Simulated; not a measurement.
# V_S-Sb_Al (−1) in a 56-atom cell of SrAl2S4 (Cccm)

How does the lattice of SrAl2S4 (Cccm) respond to V_S-Sb_Al at charge −1, and which states lie at the filling edge? The model is a cell of 56 host atoms with 1 site emptied and Sb put on another atom's site.

Method: plane-wave PAW DFT, PBEsol; relaxation and single points of a defect supercell at fixed charge in a uniform background.

## Step 1: Set-up

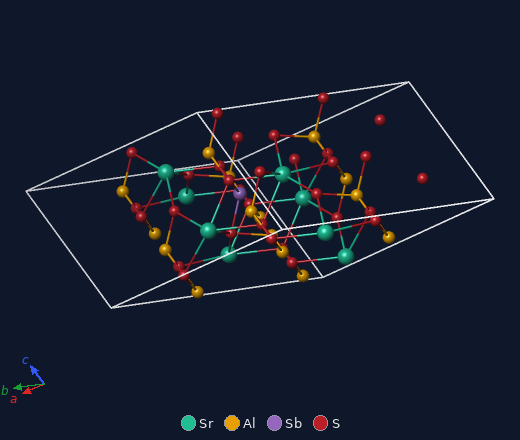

The cell as given, from a free direction (strontium teal, aluminium orange, antimony purple, sulfur red). Bonds to atoms that aren't drawn are left out.

The cell holds 55 atoms: 8 Sr, 15 Al, 1 Sb and 31 S. Cell: a = 14.695 Å, b = 11.978 Å, c = 11.937 Å, α = 75.8°, β = 52.2°, γ = 52.0°. It derives from SrAl2S4 (space group Cccm). Nearest the centre at fractional (0.400, 0.519, 0.855): Sb14 at 1.12 Å, Al12 at 2.37 Å, S48 at 2.66 Å, S30 at 2.88 Å, S25 at 2.97 Å, Sr6 at 3.27 Å, S49 at 3.46 Å, S32 at 3.62 Å. The cell carries charge −1.

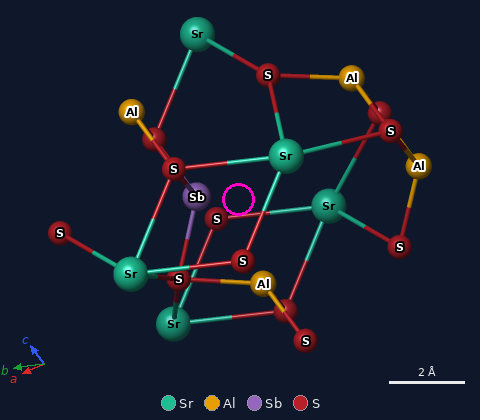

The atoms within 5 Å of the centre. A ring marks the centre wherever it is empty.

The host's dielectric constants go in as inputs: (5.15, 4.65, 4.64) for the electrons alone, (9.32, 8.46, 7.92) with the ions, computed on the host (DFPT, PBEsol).

The cell's shortest repeat is 11.8 Å.

The run is spin-polarised, with the moment locked to 1 μB.

## Step 2: Relaxation, PBEsol

The atoms start from small random displacements. Forces are taken at one point at (¼, ¼, ¼). The cell holds 1 electron more than the neutral one, with a uniform background that keeps it neutral on the whole. The electron count is odd, so at least one spin is unpaired; this run locks the moment at 1 μB.

qm1_M1.relax/input.yaml

```yaml
crystal:
  lattice:
    - [0.0, 10.36681651, 10.41477529]
    - [5.9170856, 0.0, 10.41477529]
    - [5.9170856, 10.36681651, 0.0]
  atoms:
    - { symbol: Sr, position: [0.375, 0.875, 0.125] }
    - { symbol: Sr, position: [0.375, 0.875, 0.625] }
    - { symbol: Sr, position: [0.875, 0.375, 0.125] }
    - { symbol: Sr, position: [0.875, 0.375, 0.625] }
    - { symbol: Sr, position: [0.125, 0.625, 0.375] }
    - { symbol: Sr, position: [0.125, 0.625, 0.875] }
    - { symbol: Sr, position: [0.625, 0.125, 0.375] }
    - { symbol: Sr, position: [0.625, 0.125, 0.875] }
    - { symbol: Al, position: [0.11860937, 0.88139063, 0.11981371] }
    - { symbol: Al, position: [0.11860937, 0.88139063, 0.61981371] }
    - { symbol: Al, position: [0.61860937, 0.38139063, 0.11981371] }
    - { symbol: Al, position: [0.61860937, 0.38139063, 0.61981371] }
    - { symbol: Al, position: [0.38139063, 0.61860937, 0.38018629] }
    - { symbol: Sb, position: [0.38139063, 0.61860937, 0.88018629] }
    - { symbol: Al, position: [0.88139063, 0.11860937, 0.38018629] }
    - { symbol: Al, position: [0.88139063, 0.11860937, 0.88018629] }
    - { symbol: Al, position: [0.36981371, 0.13018629, 0.36860937] }
    - { symbol: Al, position: [0.36981371, 0.13018629, 0.86860937] }
    - { symbol: Al, position: [0.86981371, 0.63018629, 0.36860937] }
    - { symbol: Al, position: [0.86981371, 0.63018629, 0.86860937] }
    - { symbol: Al, position: [0.13018629, 0.36981371, 0.13139063] }
    - { symbol: Al, position: [0.13018629, 0.36981371, 0.63139063] }
    - { symbol: Al, position: [0.63018629, 0.86981371, 0.13139063] }
    - { symbol: Al, position: [0.63018629, 0.86981371, 0.63139063] }
    - { symbol: S, position: [0.32363617, 0.67636383, 0.09106716] }
    - { symbol: S, position: [0.32363617, 0.67636383, 0.59106716] }
    - { symbol: S, position: [0.82363617, 0.17636383, 0.09106716] }
    - { symbol: S, position: [0.82363617, 0.17636383, 0.59106716] }
    - { symbol: S, position: [0.17636383, 0.82363617, 0.40893284] }
    - { symbol: S, position: [0.17636383, 0.82363617, 0.90893284] }
    - { symbol: S, position: [0.67636383, 0.32363617, 0.40893284] }
    - { symbol: S, position: [0.67636383, 0.32363617, 0.90893284] }
    - { symbol: S, position: [0.34106716, 0.15893284, 0.07363617] }
    - { symbol: S, position: [0.34106716, 0.15893284, 0.57363617] }
    - { symbol: S, position: [0.84106716, 0.65893284, 0.07363617] }
    - { symbol: S, position: [0.84106716, 0.65893284, 0.57363617] }
    - { symbol: S, position: [0.15893284, 0.34106716, 0.42636383] }
    - { symbol: S, position: [0.15893284, 0.34106716, 0.92636383] }
    - { symbol: S, position: [0.65893284, 0.84106716, 0.42636383] }
    - { symbol: S, position: [0.65893284, 0.84106716, 0.92636383] }
    - { symbol: S, position: [0.41743095, 0.91743095, 0.33256905] }
    - { symbol: S, position: [0.41743095, 0.91743095, 0.83256905] }
    - { symbol: S, position: [0.91743095, 0.41743095, 0.33256905] }
    - { symbol: S, position: [0.91743095, 0.41743095, 0.83256905] }
    - { symbol: S, position: [0.08256905, 0.08256905, 0.16743095] }
    - { symbol: S, position: [0.08256905, 0.08256905, 0.66743095] }
    - { symbol: S, position: [0.58256905, 0.58256905, 0.16743095] }
    - { symbol: S, position: [0.58256905, 0.58256905, 0.66743095] }
    - { symbol: S, position: [0.08256905, 0.58256905, 0.16743095] }
    - { symbol: S, position: [0.08256905, 0.58256905, 0.66743095] }
    - { symbol: S, position: [0.58256905, 0.08256905, 0.16743095] }
    - { symbol: S, position: [0.58256905, 0.08256905, 0.66743095] }
    - { symbol: S, position: [0.41743095, 0.41743095, 0.33256905] }
    - { symbol: S, position: [0.91743095, 0.91743095, 0.33256905] }
    - { symbol: S, position: [0.91743095, 0.91743095, 0.83256905] }
  host:
    repeats: [1, 1, 1]
    atoms:
      - { symbol: Sr, position: [0.375, 0.875, 0.125] }
      - { symbol: Sr, position: [0.375, 0.875, 0.625] }
      # ... 54 more atoms of the perfect host
total_charge: -1
basis:
  ecutwfc: 420
  xc_grid: 2
hamiltonian:
  xc: pbesol
kpoints:
  mp_grid: { grid: [1, 1, 1], shift: [0.25, 0.25, 0.25] }
magnetization:
  spin_polarized: true
  initial_magnetization: 1
  spin_locking: { lock_magnetization: hard }
scf:
  occupations: { method: fixed }
  max_iter: 80
output:
  forces: true
  charged_corrections:
    epsilon: [5.15, 4.65, 4.64]
    static_epsilon: [9.32, 8.46, 7.92]
    defect_position: [0.40014, 0.519295, 0.855177]
relax:
  f_tol: 0.03
  max_steps: 80
  random_displacement: { seed: 7950 }
checkpoint:
  write: "../qm1_M1.relax.run"
  compress: false
  write_wavefunctions: true
  write_every: 100000
```

Launch:

```
> dft run input.yaml --threads 4 --pin off --max-ram 6594MiB --backend cpu --events-out ev --progress --plain --runs-dir out
```

Numbers of over 12 decimals in the logs are rounded to 6 here.

Log:

```text
[... repeated set-up lines and file paths are left out, and long positions are rounded to six places ...]
Engine: dft, aarch64-unknown-linux-gnu
Pseudopotentials: kind: paw
Pseudopotential: Sr, paw, valence charge 10, recommended cutoff 420 eV (normal), Sr.paw
Pseudopotential: Al, paw, valence charge 3, recommended cutoff 420 eV (normal), Al.paw
Pseudopotential: Sb, paw, valence charge 15, recommended cutoff 420 eV (normal), Sb.paw
Pseudopotential: S, paw, valence charge 6, recommended cutoff 420 eV (normal), S.paw
Functional definition: PBEsol
  exchange = pbesol_x
  correlation = pbesol_c
Crystal: 55 atoms, lattice volume = 1277.713 Å³
Basis set: ecut = 420 eV, 24919 PW (Γ), exchange–correlation on 200×162×160 points (8 copies of the dense FFT grid, shifted against one another)
Bands: 219, of which v1, the nominal top of the filled ones, is band 164 counted from 1 (163 counted from 0)
Symmetry: 1 space group operations
k-points: 1
Non-local potential: Sr, projectors of the file, l = 0: 3, l = 1: 2, l = 2: 2
Non-local potential: Al, projectors of the file, l = 0: 2, l = 1: 2, l = 2: 1
Non-local potential: Sb, projectors of the file, l = 0: 2, l = 1: 2, l = 2: 2, l = 3: 2
Non-local potential: S, projectors of the file, l = 0: 2, l = 1: 2, l = 2: 2
PAW form: soft (Blöchl's): semilocal exchange-correlation on the pseudo side does not see the compensation charge
PAW frozen core: Sr, regenerated for the run's functional, and the local potential with it (the file was generated under x = pbe(κ = 0.804, μ = 0.219515), c = pbe(β = 0.066725))
PAW frozen core: Al, regenerated for the run's functional, and the local potential with it (the file was generated under x = pbe(κ = 0.804, μ = 0.219515), c = pbe(β = 0.066725))
PAW frozen core: Sb, regenerated for the run's functional, and the local potential with it (the file was generated under x = pbe(κ = 0.804, μ = 0.219515), c = pbe(β = 0.066725))
PAW frozen core: S, regenerated for the run's functional, and the local potential with it (the file was generated under x = pbe(κ = 0.804, μ = 0.219515), c = pbe(β = 0.066725))
PAW one-centre angular grid: Sr, 110 points (default); XC on 64 Gauss nodes
PAW one-centre angular grid: Al, 110 points (default); XC on 64 Gauss nodes
PAW one-centre angular grid: Sb, 590 points (default); XC on 64 Gauss nodes
PAW one-centre angular grid: S, 110 points (default); XC on 64 Gauss nodes
Initial density: superposition of atomic densities (chi_scale 0.1, normalization cell, long waves kept (reshape's long-wave potential 0.08 eV rms))
Starting moments: Σ|m| = 1 μB on 55 of 55 sites
Initial wavefunctions: pseudopotential atomic-orbital guess
Functional: x = pbesol(κ = 0.804, μ = 0.123457), c = pbesol(β = 0.046)
SCF iter   1: F=—  HF=-69722.403783 eV  |F-HF|=—  |Δ(HF+E_count)|=         —  Δρ=1.81e-2 (↑1.80e-2 ↓1.81e-2)  dr2=3.04e1  dr2_m=7.77e-3  M=1.000 μB ∫|m|=1.002 μB  β_m=0.30  ethr=3.10e-3  ⟨swp⟩=8.0  Hψ=1600  notcnv=0  defer=102
preconditioner: auto → Resta (q_TF=auto, 2.174 Å⁻¹)  ε∞=4.0  [insulator: Δε(μ)=0.187 eV  Ē_g=9.601 eV  n_scr=192 (ndim 8)  ℏωp=16.5 eV  f_vac=0.000  ε∞_Penn≈4.0]
spin=Collinear: Resta preconditioning applied to the charge; magnetization (m = ρ↑ − ρ↓) channel mixes plain (no charge-response kernel on spin).
SCF iter   2: F=—  HF=-69716.761818 eV  |F-HF|=—  |Δ(HF+E_count)|=    5.64e0  Δρ=1.28e-2 (↑1.27e-2 ↓1.28e-2)  dr2=1.47e1  dr2_m=3.59e-3  M=1.000 μB ∫|m|=1.004 μB  β_m=0.64  ethr=3.10e-3  ⟨swp⟩=5.0  Hψ=800  notcnv=0  defer=103
SCF iter   3: F=—  HF=-69711.507577 eV  |F-HF|=—  |Δ(HF+E_count)|=    5.25e0  Δρ=2.69e-3 (↑2.69e-3 ↓2.39e-3)  dr2=5.10e-1  dr2_m=5.90e-3  M=1.000 μB ∫|m|=1.056 μB  β_m=0.75  ethr=3.10e-3  ⟨swp⟩=5.0  Hψ=953  notcnv=0  defer=101
SCF iter   4: F=—  HF=-69711.498593 eV  |F-HF|=—  |Δ(HF+E_count)|=   8.98e-3  Δρ=8.38e-4 (↑8.38e-4 ↓8.19e-4)  dr2=6.07e-2  dr2_m=1.55e-4  M=1.000 μB ∫|m|=1.065 μB  β_m=0.82  ethr=1.56e-4  ⟨swp⟩=4.0  Hψ=604  notcnv=0  defer=107
SCF iter   5: F=—  HF=-69711.514694 eV  |F-HF|=—  |Δ(HF+E_count)|=   1.61e-2  Δρ=2.95e-4 (↑2.95e-4 ↓2.74e-4)  dr2=1.31e-2  dr2_m=2.24e-5  M=1.000 μB ∫|m|=1.069 μB  β_m=0.86  ethr=1.86e-5  ⟨swp⟩=4.0  Hψ=601  notcnv=0  defer=107
SCF iter   6: F=—  HF=-69711.521943 eV  |F-HF|=—  |Δ(HF+E_count)|=   7.25e-3  Δρ=1.21e-4 (↑1.21e-4 ↓1.13e-4)  dr2=1.91e-3  dr2_m=4.62e-6  M=1.000 μB ∫|m|=1.071 μB  β_m=0.93  ethr=4.00e-6  ⟨swp⟩=4.0  Hψ=713  notcnv=0  defer=107
SCF iter   7: F=—  HF=-69711.524640 eV  |F-HF|=—  |Δ(HF+E_count)|=   2.70e-3  Δρ=5.72e-5 (↑5.72e-5 ↓4.08e-5)  dr2=3.83e-4  dr2_m=3.26e-6  M=1.000 μB ∫|m|=1.072 μB  β_m=0.94  ethr=5.84e-7  ⟨swp⟩=3.0  Hψ=664  notcnv=0  defer=107
SCF iter   8: F=—  HF=-69711.524998 eV  |F-HF|=—  |Δ(HF+E_count)|=   3.58e-4  Δρ=1.83e-5 (↑1.83e-5 ↓1.74e-5)  dr2=4.01e-5  dr2_m=8.27e-8  M=1.000 μB ∫|m|=1.072 μB  β_m=0.97  ethr=1.17e-7  ⟨swp⟩=3.5  Hψ=710  notcnv=0  defer=107
SCF iter   9: F=—  HF=-69711.525042 eV  |F-HF|=—  |Δ(HF+E_count)|=   4.42e-5  Δρ=9.28e-6 (↑9.28e-6 ↓6.66e-6)  dr2=9.14e-6  dr2_m=9.23e-8  M=1.000 μB ∫|m|=1.071 μB  β_m=0.92  ethr=6.88e-9  ⟨swp⟩=6.0  Hψ=1298  notcnv=0
SCF iter  10: F=-69711.525044 eV  HF=-69711.525044 eV  |F-HF|=9.84e-8  |Δ(HF+E_count)|=   2.41e-6  Δρ=2.59e-6 (↑2.59e-6 ↓2.35e-6)  dr2=6.52e-7  dr2_m=5.71e-9  M=1.000 μB ∫|m|=1.071 μB  ethr=2.80e-9  ⟨swp⟩=5.0  Hψ=1093  notcnv=0
SCF 1 converged in 10 iterations: F = -69711.525044 eV  dr2 = 6.52e-7
  greatest PAW one-centre occupation: 0.998 electrons in one spin orbital (limit 2), on the Sb atom at site 13 (counted from 0), in its partial waves of l = 2
relax step   1: F+E_penalty+E_count = -69711.52504437 eV  Δ(F+E_penalty+E_count) = +0.000e0 eV  max|allowed force component| = 4.417e0 eV/Å  Δτ_max = 0.0000 Å  (10 SCF iters, dr2 threshold 2.25e-5 eV, accepted)
[... the SCF cycles and remarks between the steps are left out from here to the last step ...]
relax step   2: F+E_penalty+E_count = -69714.21338318 eV  Δ(F+E_penalty+E_count) = -2.688e0 eV  max|allowed force component| = 2.581e0 eV/Å  Δτ_max = 0.1938 Å  (7 SCF iters, dr2 threshold 1.00e-4 eV, accepted)
relax step   3: F+E_penalty+E_count = -69715.09015432 eV  Δ(F+E_penalty+E_count) = -8.768e-1 eV  max|allowed force component| = 1.491e0 eV/Å  Δτ_max = 0.1948 Å  (6 SCF iters, dr2 threshold 1.00e-4 eV, accepted)
relax step   4: F+E_penalty+E_count = -69715.55402921 eV  Δ(F+E_penalty+E_count) = -4.639e-1 eV  max|allowed force component| = 6.031e-1 eV/Å  Δτ_max = 0.1948 Å  (6 SCF iters, dr2 threshold 1.00e-4 eV, accepted)
relax step   5: F+E_penalty+E_count = -69715.84741351 eV  Δ(F+E_penalty+E_count) = -2.934e-1 eV  max|allowed force component| = 5.530e-1 eV/Å  Δτ_max = 0.1950 Å  (6 SCF iters, dr2 threshold 5.95e-5 eV, accepted)
relax step   6: F+E_penalty+E_count = -69716.03581134 eV  Δ(F+E_penalty+E_count) = -1.884e-1 eV  max|allowed force component| = 4.299e-1 eV/Å  Δτ_max = 0.2000 Å  (6 SCF iters, dr2 threshold 5.01e-5 eV, accepted)
relax step   7: F+E_penalty+E_count = -69716.19063127 eV  Δ(F+E_penalty+E_count) = -1.548e-1 eV  max|allowed force component| = 4.557e-1 eV/Å  Δτ_max = 0.2000 Å  (6 SCF iters, dr2 threshold 1.00e-4 eV, accepted)
relax step   8: F+E_penalty+E_count = -69716.28045414 eV  Δ(F+E_penalty+E_count) = -8.982e-2 eV  max|allowed force component| = 1.923e-1 eV/Å  Δτ_max = 0.2000 Å  (6 SCF iters, dr2 threshold 1.00e-4 eV, accepted)
relax step   9: F+E_penalty+E_count = -69716.32314659 eV  Δ(F+E_penalty+E_count) = -4.269e-2 eV  max|allowed force component| = 1.167e-1 eV/Å  Δτ_max = 0.0794 Å  (6 SCF iters, dr2 threshold 6.58e-6 eV, accepted)
relax step  10: F+E_penalty+E_count = -69716.32876044 eV  Δ(F+E_penalty+E_count) = -5.614e-3 eV  max|allowed force component| = 3.024e-1 eV/Å  Δτ_max = 0.2000 Å  (7 SCF iters, dr2 threshold 2.42e-6 eV, accepted)
relax step  11: F+E_penalty+E_count = -69716.34578159 eV  Δ(F+E_penalty+E_count) = -1.702e-2 eV  max|allowed force component| = 1.230e-1 eV/Å  Δτ_max = 0.0844 Å  (4 SCF iters, dr2 threshold 3.37e-5 eV, accepted)
relax step  12: F+E_penalty+E_count = -69716.34826434 eV  Δ(F+E_penalty+E_count) = -2.483e-3 eV  max|allowed force component| = 5.203e-2 eV/Å  Δτ_max = 0.0130 Å  (5 SCF iters, dr2 threshold 2.51e-6 eV, accepted)
SCF iter   1: F=—  HF=-69716.348277 eV  |F-HF|=—  |Δ(HF+E_count)|=         —  Δρ=1.29e-4 (↑1.19e-4 ↓1.29e-4)  dr2=1.12e-3  dr2_m=8.26e-6  M=1.000 μB ∫|m|=1.072 μB  β_m=0.30  ethr=3.32e-6  ⟨swp⟩=5.5  Hψ=815  notcnv=0  defer=107
SCF iter   2: F=—  HF=-69716.348158 eV  |F-HF|=—  |Δ(HF+E_count)|=   1.19e-4  Δρ=9.09e-5 (↑8.44e-5 ↓9.09e-5)  dr2=4.98e-4  dr2_m=4.17e-6  M=1.000 μB ∫|m|=1.072 μB  β_m=0.60  ethr=3.44e-7  ⟨swp⟩=2.0  Hψ=458  notcnv=0  defer=107
SCF iter   3: F=—  HF=-69716.348045 eV  |F-HF|=—  |Δ(HF+E_count)|=   1.13e-4  Δρ=1.65e-5 (↑1.60e-5 ↓1.65e-5)  dr2=1.28e-5  dr2_m=1.90e-7  M=1.000 μB ∫|m|=1.072 μB  β_m=0.68  ethr=1.52e-7  ⟨swp⟩=2.0  Hψ=629  notcnv=0  defer=96
SCF iter   4: F=—  HF=-69716.349074 eV  |F-HF|=—  |Δ(HF+E_count)|=   1.03e-3  Δρ=4.64e-6 (↑4.43e-6 ↓4.64e-6)  dr2=1.31e-6  dr2_m=1.56e-8  M=1.000 μB ∫|m|=1.072 μB  β_m=0.75  ethr=3.90e-9  ⟨swp⟩=2.0  Hψ=643  notcnv=0  defer=96
SCF iter   5: F=—  HF=-69716.349074 eV  |F-HF|=—  |Δ(HF+E_count)|=   1.70e-7  Δρ=1.34e-6 (↑1.33e-6 ↓1.34e-6)  dr2=1.43e-7  dr2_m=1.36e-9  M=1.000 μB ∫|m|=1.072 μB  β_m=0.80  ethr=4.02e-10  ⟨swp⟩=2.0  Hψ=627  notcnv=0  defer=96
SCF iter   6: F=-69716.349074 eV  HF=-69716.349074 eV  |F-HF|=7.38e-9  |Δ(HF+E_count)|=   4.10e-8  Δρ=4.64e-7 (↑4.58e-7 ↓4.64e-7)  dr2=1.80e-8  dr2_m=9.85e-11  M=1.000 μB ∫|m|=1.072 μB  ethr=3.06e-11  ⟨swp⟩=4.5  Hψ=1292  notcnv=0
SCF 13 converged in 6 iterations: F = -69716.349074 eV  dr2 = 1.80e-8
relax step  13: F+E_penalty+E_count = -69716.34907423 eV  Δ(F+E_penalty+E_count) = -8.099e-4 eV  max|allowed force component| = 1.214e-2 eV/Å  Δτ_max = 0.0131 Å  (6 SCF iters, accepted)
NSCF: frozen V_eff on 1 k-points
the band table was solved once a step of the walk had ended and its energy, with any forces and stress, was formed, with the checks that follow a solve (2399 applications of the Hamiltonian). They found nothing against the state; [...]
SCF converged after 6 iterations
Stability checked in part: among states of this total moment the steps that led to this state did not find it unstable. No probe was made; neither looks for a lower state of another moment (fixed_total_moment; see scf.lower_state_search)
Magnetization: 1.0000 μB (164.0000 up, 163.0000 down)
Absolute magnetization: 1.0763 μB (∫|ρ↑−ρ↓|, with the PAW one-centre terms)
Spin contamination: 0.0029 ħ² per cell (⟨S²⟩ above its minimum at these occupations)
Per-site moments (μB) at R_I (Å): [(0.00661232, 1.254238), (2.734583004068893e-5, 1.233235), (0.00214592, 1.233677), [... 52 left out ...]
Free energy (F): -69716.349074 eV
Harris-Foulkes:  -69716.349074 eV  (|F-HF|=7.38e-9)
Internal energy: -69716.349074 eV  (E = F + TS)
E sigma→0 (E₀):  -69716.349074 eV
Fermi energy:    6.155671 (↑ 6.155671, ↓ 5.755755) eV
--- Per-component energies (eV) ---
  E_band       = -1185.303741
  E_kinetic    = 5870.851819
  E_local      = -12297.449885  (includes V_loc(G=0)·N_el)
  E_nonlocal   = 3030.143835
  E_hartree    = 3910.852061
  E_xc         = -5110.557173
  E_vxc        = -4572.271300  (∫ρ·V_xc dr)
  E_paw        = -50588.704739  (= ΣΔE_a)
  E_vpaw       = -1038.281870  (= ΣTr[D̂ρ^β])
  E_aug_tail   = -0.000001  (compensation charges beyond the density's cutoff)
  E_ewald      = -14535.099141
  E_core_change = 3.614150  (= ΣΔE_core)
  E_smearing   = -0.000000  (= −TS)
  E_closure    = -0.000000  (closes the sum)
  E_deformation_potential = -12.261675  (in the stress; not in F)
  Σ components = -69716.349074   (vs F -69716.349074, Δ=0.00e0)
--- Forces (eV/Å), atoms counted from 1 ---
  atom   1  Sr     0.00149616     0.00139973     0.00368858
  atom   2  Sr    -0.00134074    -0.00248241     0.00285122
  [... 3 atoms left out ...]
  atom   6  Sr    -0.00223415    -0.00108227    -0.00101529
  [... 1 atom left out ...]
  atom   8  Sr     0.00106674     0.00086630     0.00102309
  [... 3 atoms left out ...]
  atom  12  Al     0.00351768    -0.00639349     0.00300697
  [... 1 atom left out ...]
  atom  14  Sb     0.01178760     0.00225760    -0.00719486
  [... 10 atoms left out ...]
  atom  25  S     -0.00429289    -0.00527292    -0.00124056
  atom  26  S     -0.00238238    -0.00207998    -0.00036310
  [... 3 atoms left out ...]
  atom  30  S      0.00032234     0.00542445     0.00023691
  [... 1 atom left out ...]
  atom  32  S     -0.00933589     0.00053493     0.00036910
  [... 15 atoms left out ...]
  atom  48  S     -0.00716029     0.00266662     0.00869941
  atom  49  S     -0.00142230    -0.00046071     0.00040947
  [... 6 atoms left out ...]
  max |Σ_I F_I| component: 2.14e-5 eV/Å
--- Charged-cell corrections in eV (Makov–Payne, q = -1.000 e, ε = [9.320, 8.460, 7.920]) ---
  F (periodic)     = -69716.349074  (uncorrected; the corrections below are reported, never added to it)
  E_corr1          = +0.223219  (monopole, q²α_M/2ε̄L, of the cell on which ε is isotropic)
  F Makov-Payne    = -69716.125855  (F + E_corr1; no measured alignment; for a localised charge, not one spread in a band: unchecked)
  no potential alignment in this run, which stands beside a crystal: run the host's input off dft write-host-input, and read the two finished runs by dft place-levels (neither reads a slab, a wire or a sheet, whose cell leaves a vacuum)
--- Band table (eV) ---
  k-point 0 ↑: bands = ["-29.1453", "-29.1115", "-29.0974", "-29.0698", [... 211 left out ...] "10.6613", "10.6791", "10.7402", "10.7809"]
  k-point 0 ↓: bands = ["-29.1440", "-29.1075", "-29.0973", "-29.0686", [... 211 left out ...] "10.6804", "10.6942", "10.7572", "10.7892"]
--- Relaxed structure (13 steps of the walk, 13 accepted, 0 SCFs on fresh bases) ---
  F+E_penalty+E_count = -69716.34907423 eV   max|allowed force component| = 1.214e-2 eV/Å
  atoms:
    - { symbol: Sr, position: [0.372122, 0.874068, 0.120667] }
    - { symbol: Sr, position: [0.369598, 0.869023, 0.635736] }
    [... 3 atoms left out ...]
    - { symbol: Sr, position: [0.112456, 0.649259, 0.880988] }
    [... 1 atom left out ...]
    - { symbol: Sr, position: [0.634951, 0.127662, 0.872087] }
    [... 3 atoms left out ...]
    - { symbol: Al, position: [0.639505, 0.359414, 0.617519] }
    [... 1 atom left out ...]
    - { symbol: Sb, position: [0.394047, 0.508549, 0.882082] }
    [... 10 atoms left out ...]
    - { symbol: S, position: [0.311336, 0.685581, 0.084461] }
    - { symbol: S, position: [0.324327, 0.674805, 0.586454] }
    [... 3 atoms left out ...]
    - { symbol: S, position: [0.122379, 0.882091, 0.910844] }
    [... 1 atom left out ...]
    - { symbol: S, position: [0.706367, 0.298518, 0.900933] }
    [... 15 atoms left out ...]
    - { symbol: S, position: [0.565476, 0.573416, 0.692363] }
    - { symbol: S, position: [0.078219, 0.586267, 0.170029] }
    [... 6 atoms left out ...]
```

Run time: 4.4 min. Hardware: 4 threads of Arm Neoverse V2, shared host; peak memory 3.2 GiB; 17 min of CPU time.

[end of part 1 of 2]

[Logs are printed without paths, hosts, clocks, repeated set-up lines and the standing remarks that a program may print on its own settings, such as how far it seeks lower states.]

[Hosts, paths, dates, database ids (printed as entryN), source tags and the programs' standing remarks are cut or masked in the printed files.]

[A defect's name tells the site on which it was built; relaxed atoms can leave that site.]

[For some hosts the program warned that the k-mesh of the response run may be too coarse for force constants and the static dielectric constant; such warnings are not shown here.]
